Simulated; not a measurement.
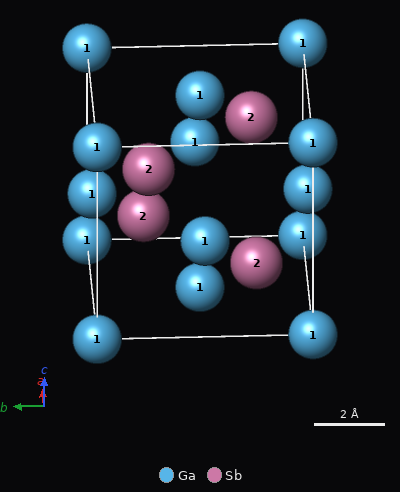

Figure 1. The structure as given in the input (spheres-only view of the cell 4 times as large as that of the calculation, set on its symmetry axes, seen at an oblique angle; atoms are numbered from 1 in the order of the input).

## Geometry relaxation, with input and output: GaSb (part 1 of 2)

The run: geometry relaxation of GaSb (F-43m, 2 atoms in the cell). Method and program: DFT PBE, scalar-relativistic, plane waves, PAW, no spin polarisation.

The structure derives from an entry of the Crystallography Open Database. It belongs to a series of runs on one base structure; here: relaxed at 25 GPa. Figures and captions count atoms from 1; the log counts them from 0 in places.

Input file:
```yaml
crystal:
  lattice:
    - [0.0, 3.1078060433, 3.1078060433]
    - [3.1078060433, 0.0, 3.1078060433]
    - [3.1078060433, 3.1078060433, 0.0]
  atoms:
    - { symbol: Ga, position: [0.0, 0.0, 0.0] }
    - { symbol: Sb, position: [0.75, 0.75, 0.75] }
basis:
  ecutwfc: 420
kpoints:
  mp_grid: { grid: [12, 12, 12] }
hamiltonian:
  xc: pbe
scf:
  occupations: { method: fermi_dirac, width: 0.15 }
output:
  forces: true
  stress: true
  eigenvalues: true
relax:
  adjacent_minimum: "off"
  f_tol: 0.001
  max_steps: 60
  cell: { stress_tol: 0.02, p_target: 25.0 }
```

Machine: 1 thread of Intel Xeon (Sapphire Rapids), 32 GiB of memory available, shared host.

Launch command:
```bash
dft run input.yaml --threads 1 --pin off --max-ram 3072MiB --backend cpu --events-out ev --progress --plain --runs-dir out
```

Output:
```
Engine: dft, x86_64-unknown-linux-gnu
Pseudopotentials: kind: paw
Pseudopotential: Ga, paw, valence charge 13, recommended cutoff 420 eV (normal), Ga.paw
Pseudopotential: Sb, paw, valence charge 15, recommended cutoff 420 eV (normal), Sb.paw
Functional definition: PBE
  parameter kappa = 0.804
  parameter beta = 0.06672455060314922
  exchange = pbe_x(kappa = kappa, mu = beta*pi^2/3)
  correlation = pbe_c(beta = beta)
Crystal: 2 atoms, lattice volume = 60.033 Å³
Basis set: ecut = 420 eV, 1211 PW (Γ), exchange–correlation on 60×60×60 points (8 copies of the dense FFT grid, shifted against one another)
Bands: 18, of which v1, the nominal top of the filled ones, is band 14 counted from 1 (13 counted from 0)
Symmetry: 24 space group operations
Space group: F-43m (ITA 216), of the structure as read, at distance tolerance 3.9e-5 Å
k-points: 72 of 1728 (time reversal used)
Non-local potential: Ga, projectors of the file, l = 0: 2, l = 1: 2, l = 2: 3, l = 3: 1
Non-local potential: Sb, projectors of the file, l = 0: 2, l = 1: 2, l = 2: 2, l = 3: 2
PAW form: soft (Blöchl's): semilocal exchange-correlation on the pseudo side does not see the compensation charge
PAW one-centre angular grid: Ga, 590 points (default); XC on 64 Gauss nodes
PAW one-centre angular grid: Sb, 590 points (default); XC on 64 Gauss nodes
Initial density: superposition of atomic densities (neutral atoms: chi_scale 0, normalization atom), corrected by the library's trained network
Initial wavefunctions: pseudopotential atomic-orbital guess
Functional: x = pbe(κ = 0.804, μ = 0.2195149727645171), c = pbe(β = 0.06672455060314922)
SCF iter   1: F=—  HF=-10267.843844 eV  |F-HF|=—  |Δ(HF+E_count)|=         —  Δρ=1.41e-3  dr2=2.28e-3  ethr=1.77e-3  ⟨swp⟩=5.2  Hψ=6348  notcnv=0
preconditioner: auto → Kerker (q_TF=auto, 2.403 Å⁻¹)  [metal: Δε(μ)=0.304 eV  Ē_g=14.385 eV  σ=0.150 eV  W_gap=0.46  n_scr=14 (ndim 8)  ℏωp=20.3 eV  f_vac=0.105  D(μ)=0.08/eV (n_scr^D=0)]
SCF iter   2: F=—  HF=-10267.842495 eV  |F-HF|=—  |Δ(HF+E_count)|=   1.35e-3  Δρ=1.02e-3  dr2=1.26e-3  ethr=8.13e-6  ⟨swp⟩=2.1  Hψ=2367  notcnv=0
SCF iter   3: F=—  HF=-10267.842416 eV  |F-HF|=—  |Δ(HF+E_count)|=   7.92e-5  Δρ=6.18e-4  dr2=4.05e-4  ethr=4.48e-6  ⟨swp⟩=2.1  Hψ=1675  notcnv=0
SCF iter   4: F=—  HF=-10267.842380 eV  |F-HF|=—  |Δ(HF+E_count)|=   3.63e-5  Δρ=3.75e-4  dr2=7.16e-5  ethr=1.45e-6  ⟨swp⟩=2.0  Hψ=1947  notcnv=0
SCF iter   5: F=—  HF=-10267.842390 eV  |F-HF|=—  |Δ(HF+E_count)|=   1.06e-5  Δρ=1.36e-4  dr2=2.02e-5  ethr=2.56e-7  ⟨swp⟩=2.0  Hψ=2304  notcnv=0
SCF iter   6: F=—  HF=-10267.842413 eV  |F-HF|=—  |Δ(HF+E_count)|=   2.29e-5  Δρ=5.77e-5  dr2=2.12e-6  ethr=7.20e-8  ⟨swp⟩=2.0  Hψ=1976  notcnv=0
SCF iter   7: F=—  HF=-10267.842416 eV  |F-HF|=—  |Δ(HF+E_count)|=   3.08e-6  Δρ=2.70e-5  dr2=2.37e-7  ethr=7.56e-9  ⟨swp⟩=2.0  Hψ=1981  notcnv=0
SCF iter   8: F=-10267.842417 eV  HF=-10267.842417 eV  |F-HF|=8.04e-9  |Δ(HF+E_count)|=   2.89e-7  Δρ=5.01e-6  dr2=1.73e-8  ethr=3.57e-10  ⟨swp⟩=6.1  Hψ=6129  notcnv=0
SCF 1 converged in 8 iterations: F = -10267.842417 eV  dr2 = 1.73e-8
  greatest PAW one-centre occupation: 0.995 electrons in one spin orbital (limit 2), on the Sb atom at site 1 (counted from 0), in its partial waves of l = 2
relax step   1: F+E_penalty+E_count = -10267.84241651 eV  Δ(F+E_penalty+E_count) = +0.000e0 eV  max|allowed force component| = 1.573e-16 eV/Å  Δτ_max = 0.0000 Å  P = -0.000 GPa  Ω = 60.033 Å³  (8 SCF iters, dr2 threshold 1.00e-7 eV, accepted)
Crystal: 2 atoms, lattice volume = 51.674 Å³
Basis set: ecut = 420 eV, 965 PW (Γ), exchange–correlation on 60×60×60 points (8 copies of the dense FFT grid, shifted against one another)
Initial density: handed on by an earlier stage of this run
Initial wavefunctions: those handed on with the density
iter 1 solved again at ethr=5.34e-5 eV; its pass at ethr=3.10e-3 eV (dr2=1.49e-2 eV) is discarded
SCF iter   1: F=—  HF=-10267.629320 eV  |F-HF|=—  |Δ(HF+E_count)|=         —  Δρ=5.01e-3  dr2=1.51e-2  ethr=5.34e-5  ⟨swp⟩=1.3  Hψ=7901  notcnv=0
preconditioner: auto → none  [insulator: Δε(μ)=0.626 eV  Ē_g=15.053 eV  σ=0.150 eV  W_gap=0.78  n_scr=14 (ndim 8)  ℏωp=21.9 eV  f_vac=0.031  D(μ)=0.04/eV (n_scr^D=0)  ε∞_Penn≈3.1]
SCF iter   2: F=—  HF=-10267.628791 eV  |F-HF|=—  |Δ(HF+E_count)|=   5.29e-4  Δρ=2.37e-3  dr2=2.81e-3  ethr=5.34e-5  ⟨swp⟩=1.0  Hψ=1296  notcnv=0
SCF iter   3: F=—  HF=-10267.629505 eV  |F-HF|=—  |Δ(HF+E_count)|=   7.13e-4  Δρ=5.64e-4  dr2=1.68e-4  ethr=1.00e-5  ⟨swp⟩=2.8  Hψ=2010  notcnv=0
SCF iter   4: F=—  HF=-10267.629436 eV  |F-HF|=—  |Δ(HF+E_count)|=   6.92e-5  Δρ=1.98e-4  dr2=1.50e-5  ethr=6.00e-7  ⟨swp⟩=2.0  Hψ=1946  notcnv=0
SCF iter   5: F=—  HF=-10267.629442 eV  |F-HF|=—  |Δ(HF+E_count)|=   6.33e-6  Δρ=5.22e-5  dr2=9.75e-7  ethr=5.34e-8  ⟨swp⟩=2.0  Hψ=1979  notcnv=0
SCF iter   6: F=-10267.629443 eV  HF=-10267.629443 eV  |F-HF|=4.23e-8  |Δ(HF+E_count)|=   1.12e-6  Δρ=8.24e-6  dr2=3.55e-8  ethr=7.14e-10  ⟨swp⟩=7.0  Hψ=6484  notcnv=0
SCF 2 converged in 6 iterations: F = -10267.629443 eV  dr2 = 3.55e-8
relax step   2: F+E_penalty+E_count = -10267.62944318 eV  Δ(F+E_penalty+E_count) = +2.130e-1 eV  max|allowed force component| = 1.388e-16 eV/Å  Δτ_max = 0.0000 Å  P = +9.523 GPa  Ω = 51.674 Å³  energy of the carried Pulay correction = +1.842e-3 eV  (6 SCF iters, dr2 threshold 2.00e-7 eV, accepted)
Crystal: 2 atoms, lattice volume = 44.130 Å³
Basis set: ecut = 420 eV, 869 PW (Γ), exchange–correlation on 60×60×60 points (8 copies of the dense FFT grid, shifted against one another)
iter 1 solved again at ethr=6.60e-5 eV; its pass at ethr=3.10e-3 eV (dr2=1.85e-2 eV) is discarded
SCF iter   1: F=—  HF=-10266.794960 eV  |F-HF|=—  |Δ(HF+E_count)|=         —  Δρ=6.67e-3  dr2=1.88e-2  ethr=6.60e-5  ⟨swp⟩=1.2  Hψ=7802  notcnv=0
preconditioner: auto → none  [insulator: Δε(μ)=0.381 eV  Ē_g=22.246 eV  σ=0.150 eV  W_gap=0.55  n_scr=14 (ndim 8)  ℏωp=29.6 eV  f_vac=0.007  D(μ)=0.06/eV (n_scr^D=0)  ε∞_Penn≈2.8]
SCF iter   2: F=—  HF=-10266.794263 eV  |F-HF|=—  |Δ(HF+E_count)|=   6.96e-4  Δρ=3.03e-3  dr2=3.47e-3  ethr=6.60e-5  ⟨swp⟩=1.0  Hψ=1296  notcnv=0
SCF iter   3: F=—  HF=-10266.795077 eV  |F-HF|=—  |Δ(HF+E_count)|=   8.14e-4  Δρ=5.18e-4  dr2=9.82e-5  ethr=1.24e-5  ⟨swp⟩=2.0  Hψ=1592  notcnv=0
SCF iter   4: F=—  HF=-10266.795062 eV  |F-HF|=—  |Δ(HF+E_count)|=   1.49e-5  Δρ=2.06e-4  dr2=1.44e-5  ethr=3.51e-7  ⟨swp⟩=2.1  Hψ=1984  notcnv=0
SCF iter   5: F=—  HF=-10266.795065 eV  |F-HF|=—  |Δ(HF+E_count)|=   2.55e-6  Δρ=6.54e-5  dr2=1.31e-6  ethr=5.13e-8  ⟨swp⟩=2.0  Hψ=1974  notcnv=0
SCF iter   6: F=-10266.795066 eV  HF=-10266.795066 eV  |F-HF|=4.91e-10  |Δ(HF+E_count)|=   1.20e-6  Δρ=1.13e-5  dr2=4.73e-8  ethr=7.14e-10  ⟨swp⟩=6.6  Hψ=6399  notcnv=0
SCF 3 converged in 6 iterations: F = -10266.795066 eV  dr2 = 4.73e-8
  greatest PAW one-centre occupation: 0.996 electrons in one spin orbital (limit 2), on the Sb atom at site 1 (counted from 0), in its partial waves of l = 2
relax step   3: F+E_penalty+E_count = -10266.79506620 eV  Δ(F+E_penalty+E_count) = +8.344e-1 eV  max|allowed force component| = 2.255e-17 eV/Å  Δτ_max = 0.0000 Å  P = +28.361 GPa  Ω = 44.130 Å³  energy of the carried Pulay correction = +3.761e-3 eV  (6 SCF iters, dr2 threshold 2.00e-7 eV, accepted)
Crystal: 2 atoms, lattice volume = 45.310 Å³
Basis set: ecut = 420 eV, 893 PW (Γ), exchange–correlation on 60×60×60 points (8 copies of the dense FFT grid, shifted against one another)
iter 1 solved again at ethr=2.18e-6 eV; its pass at ethr=3.10e-3 eV (dr2=6.11e-4 eV) is discarded
SCF iter   1: F=—  HF=-10266.988588 eV  |F-HF|=—  |Δ(HF+E_count)|=         —  Δρ=1.26e-3  dr2=6.23e-4  ethr=2.18e-6  ⟨swp⟩=2.0  Hψ=8154  notcnv=0
preconditioner: auto → none  [insulator: Δε(μ)=0.445 eV  Ē_g=22.117 eV  σ=0.150 eV  W_gap=0.62  n_scr=14 (ndim 8)  ℏωp=29.2 eV  f_vac=0.034  D(μ)=0.05/eV (n_scr^D=0)  ε∞_Penn≈2.7]
SCF iter   2: F=—  HF=-10266.988602 eV  |F-HF|=—  |Δ(HF+E_count)|=   1.43e-5  Δρ=5.62e-4  dr2=1.23e-4  ethr=2.18e-6  ⟨swp⟩=1.0  Hψ=1296  notcnv=0
SCF iter   3: F=—  HF=-10266.988641 eV  |F-HF|=—  |Δ(HF+E_count)|=   3.92e-5  Δρ=7.42e-5  dr2=1.48e-6  ethr=4.41e-7  ⟨swp⟩=2.0  Hψ=1586  notcnv=0
SCF iter   4: F=—  HF=-10266.988643 eV  |F-HF|=—  |Δ(HF+E_count)|=   1.51e-6  Δρ=2.74e-5  dr2=2.93e-7  ethr=7.14e-10  ⟨swp⟩=7.2  Hψ=6976  notcnv=0
SCF iter   5: F=-10266.988643 eV  HF=-10266.988643 eV  |F-HF|=2.77e-8  |Δ(HF+E_count)|=   8.80e-8  Δρ=1.20e-5  dr2=3.71e-8  ethr=7.14e-10  ⟨swp⟩=6.0  Hψ=6224  notcnv=0
SCF 4 converged in 5 iterations: F = -10266.988643 eV  dr2 = 3.71e-8
relax step   4: F+E_penalty+E_count = -10266.98864295 eV  Δ(F+E_penalty+E_count) = -1.936e-1 eV  max|allowed force component| = 6.476e-17 eV/Å  Δτ_max = 0.0000 Å  P = +24.390 GPa  Ω = 45.310 Å³  energy of the carried Pulay correction = +3.442e-3 eV  (5 SCF iters, dr2 threshold 2.00e-7 eV, accepted)
Crystal: 2 atoms, lattice volume = 45.124 Å³
iter 1 solved again at ethr=4.91e-8 eV; its pass at ethr=3.10e-3 eV (dr2=1.37e-5 eV) is discarded
SCF iter   1: F=—  HF=-10266.960127 eV  |F-HF|=—  |Δ(HF+E_count)|=         —  Δρ=1.97e-4  dr2=1.47e-5  ethr=4.91e-8  ⟨swp⟩=3.0  Hψ=7961  notcnv=0
preconditioner: auto → none  [insulator: Δε(μ)=0.433 eV  Ē_g=22.133 eV  σ=0.150 eV  W_gap=0.61  n_scr=14 (ndim 8)  ℏωp=29.3 eV  f_vac=0.026  D(μ)=0.05/eV (n_scr^D=0)  ε∞_Penn≈2.7]
SCF iter   2: F=—  HF=-10266.960127 eV  |F-HF|=—  |Δ(HF+E_count)|=   6.94e-7  Δρ=8.23e-5  dr2=2.66e-6  ethr=4.91e-8  ⟨swp⟩=1.0  Hψ=1296  notcnv=0
SCF iter   3: F=-10266.960128 eV  HF=-10266.960128 eV  |F-HF|=5.78e-9  |Δ(HF+E_count)|=   6.66e-7  Δρ=1.06e-5  dr2=3.70e-8  ethr=7.14e-10  ⟨swp⟩=4.2  Hψ=5933  notcnv=0
SCF 5 converged in 3 iterations: F = -10266.960128 eV  dr2 = 3.70e-8
relax step   5: F+E_penalty+E_count = -10266.96012793 eV  Δ(F+E_penalty+E_count) = +2.852e-2 eV  max|allowed force component| = 4.626e-17 eV/Å  Δτ_max = 0.0000 Å  P = +24.983 GPa  Ω = 45.124 Å³  energy of the carried Pulay correction = +3.492e-3 eV  (3 SCF iters, dr2 threshold 2.00e-7 eV, accepted)
Basis set: ecut = 420 eV, 893 PW (Γ), exchange–correlation on 54×54×54 points (8 copies of the dense FFT grid, shifted against one another)
Initial wavefunctions: pseudopotential atomic-orbital guess (no wavefunctions were taken with the density)
iter 1 solved again at ethr=5.26e-7 eV; its pass at ethr=3.10e-3 eV (dr2=1.47e-4 eV) is discarded
SCF iter   1: F=—  HF=-10266.957221 eV  |F-HF|=—  |Δ(HF+E_count)|=         —  Δρ=2.91e-4  dr2=9.90e-6  ethr=5.26e-7  ⟨swp⟩=3.0  Hψ=9439  notcnv=0
preconditioner: auto → none  [insulator: Δε(μ)=0.433 eV  Ē_g=22.134 eV  σ=0.150 eV  W_gap=0.61  n_scr=14 (ndim 8)  ℏωp=29.3 eV  f_vac=0.025  D(μ)=0.05/eV (n_scr^D=0)  ε∞_Penn≈2.7]
SCF iter   2: F=—  HF=-10266.957224 eV  |F-HF|=—  |Δ(HF+E_count)|=   2.50e-6  Δρ=2.09e-4  dr2=7.19e-6  ethr=3.54e-8  ⟨swp⟩=2.0  Hψ=1686  notcnv=0
SCF iter   3: F=—  HF=-10266.957227 eV  |F-HF|=—  |Δ(HF+E_count)|=   3.55e-6  Δρ=5.07e-5  dr2=1.13e-6  ethr=2.57e-8  ⟨swp⟩=2.0  Hψ=1944  notcnv=0
SCF iter   4: F=—  HF=-10266.957227 eV  |F-HF|=—  |Δ(HF+E_count)|=   2.98e-7  Δρ=8.77e-6  dr2=1.24e-8  ethr=4.02e-9  ⟨swp⟩=2.0  Hψ=1945  notcnv=0
SCF iter   5: F=—  HF=-10266.957227 eV  |F-HF|=—  |Δ(HF+E_count)|=   9.92e-9  Δρ=2.23e-6  dr2=7.06e-10  ethr=4.44e-11  ⟨swp⟩=2.0  Hψ=2288  notcnv=0
SCF iter   6: F=—  HF=-10266.957227 eV  |F-HF|=—  |Δ(HF+E_count)|=  8.64e-10  Δρ=4.16e-7  dr2=3.33e-11  ethr=2.52e-12  ⟨swp⟩=2.6  Hψ=2302  notcnv=0
SCF iter   7: F=-10266.957227 eV  HF=-10266.957227 eV  |F-HF|=7.28e-12  |Δ(HF+E_count)|=  3.27e-11  Δρ=4.29e-8  dr2=4.12e-13  ethr=1.00e-12  ⟨swp⟩=6.0  Hψ=5539  notcnv=0
SCF 6 converged in 7 iterations: F = -10266.957227 eV  dr2 = 4.12e-13
relax step   6: F+E_penalty+E_count = -10266.95722681 eV  Δ(F+E_penalty+E_count) = +2.901e-3 eV  max|allowed force component| = 6.476e-17 eV/Å  Δτ_max = 0.0000 Å  P = +24.951 GPa  Ω = 45.124 Å³  stress off target by 4.93e-2 GPa  SCF on the basis re-selected at this cell (its energy is not comparable with the rows above)  (7 SCF iters)
basis re-selected at this cell: Δ(F+E_penalty+E_count) = +2.901e-3 eV, ΔP = -0.032 GPa vs the last step (what re-selecting the basis moved, of the pressure what is left beyond the Pulay correction that the steps carried, after the strain that the cell walked since its last selection, with what the two solves' SCF thresholds leave and, on support functions, any second-order correction that the steps lacked; it is no measure of the basis error at this ecutwfc). The dense FFT grid was sized anew with the basis: this SCF ran on 27×27×27 points, the steps before it on 30×30×30, so part of this shift can come from that change (see relax.cell in the input reference). This SCF's stress stands 4.93e-2 GPa from its target on what of the cell is left free (relax.cell.stress_tol is 2.00e-2 GPa) and its largest allowed force component is 6.48e-17 eV/Å (relax.f_tol is 1.00e-3 eV/Å): not within both, so this SCF does not close the relaxation
Crystal: 2 atoms, lattice volume = 45.109 Å³
iter 1 solved again at ethr=3.47e-10 eV; its pass at ethr=3.10e-3 eV (dr2=9.72e-8 eV) is discarded
```

The PBE cell relaxation behind this (2 atoms in its input) took 65 s on one thread of Intel Xeon Platinum 8488C (Sapphire Rapids). The machine was shared, and the program was a development build.
